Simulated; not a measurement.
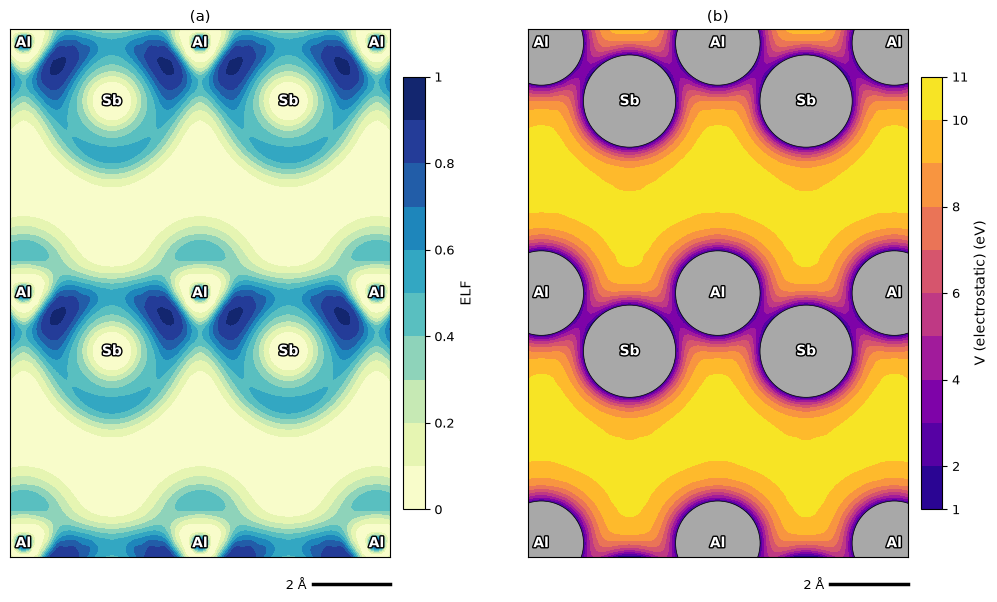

The picture shows: AlInSb$_{2}$. (a) ELF; (b) electrostatic potential (local pseudopotential plus Hartree) felt by an electron on the (010) plane of the calculation cell. Grey discs cover the atomic cores in the potential map.

Space group P-4m2; a structure from a database of computed crystals, not necessarily the ambient phase; PAW files of the earlier set (soft_1).

Theory: DFT PBE, scalar-relativistic, plane waves, PAW.

Input file:

```
crystal:
  lattice:
    - [-4.5383880829, 0.0, 0.0]
    - [0.0, -4.5383880829, 0.0]
    - [0.0, 0.0, 12.8616404176]
  atoms:
    - { symbol: Al, position: [1.0, 0.0, 0.5] }
    - { symbol: Al, position: [1.0, 0.0, 0.0] }
    - { symbol: In, position: [0.5, 0.5, 0.25] }
    - { symbol: In, position: [0.5, 0.5, 0.75] }
    - { symbol: Sb, position: [0.0, 0.5, 0.1161872789] }
    - { symbol: Sb, position: [0.0, 0.5, 0.6161872789] }
    - { symbol: Sb, position: [0.5, 0.0, 0.3838127211] }
    - { symbol: Sb, position: [0.5, 0.0, 0.8838127211] }
basis:
  ecutwfc: 420
kpoints:
  mp_grid: { grid: [7, 7, 3] }
hamiltonian:
  xc: pbe
  pseudopotentials: { kind: paw, paw: { folder: soft_1 } }
scf:
  occupations: { method: gaussian, width: 0.03 }
output:
  forces: true
  stress: true
  eigenvalues: true
  write_density: true
  write_potential: true
  elf: true
  volumetric_format: npy
```

Command:

```sh
dft run input.yaml --threads 2 --pin off --max-ram 4096MiB --backend cpu --events-out ev --progress --plain --runs-dir out
```

> Interpret the plot.

The section cuts through Al and Sb sites. Al–Sb (2.72 Å): the ELF peaks at about 0.90 between the atoms, as expected for localised, covalent bonding. Outside the cores the potential energy rises away from the atoms and is highest about 2.8 Å from the nearest atoms; its zero is arbitrary.

> Does the calculation make it a metal, or give it a gap?

It is gapped, with a Kohn–Sham gap of 0.27 eV on the k-point mesh (the band edges may lie off the mesh, which would make the gap smaller).

Time and hardware: the PBE single point behind this (8 atoms in its input) took 7.5 s on 2 threads of Intel Xeon 6975P-C (Granite Rapids), with a peak memory of 0.65 GiB. The host was shared, and the program was a development build.
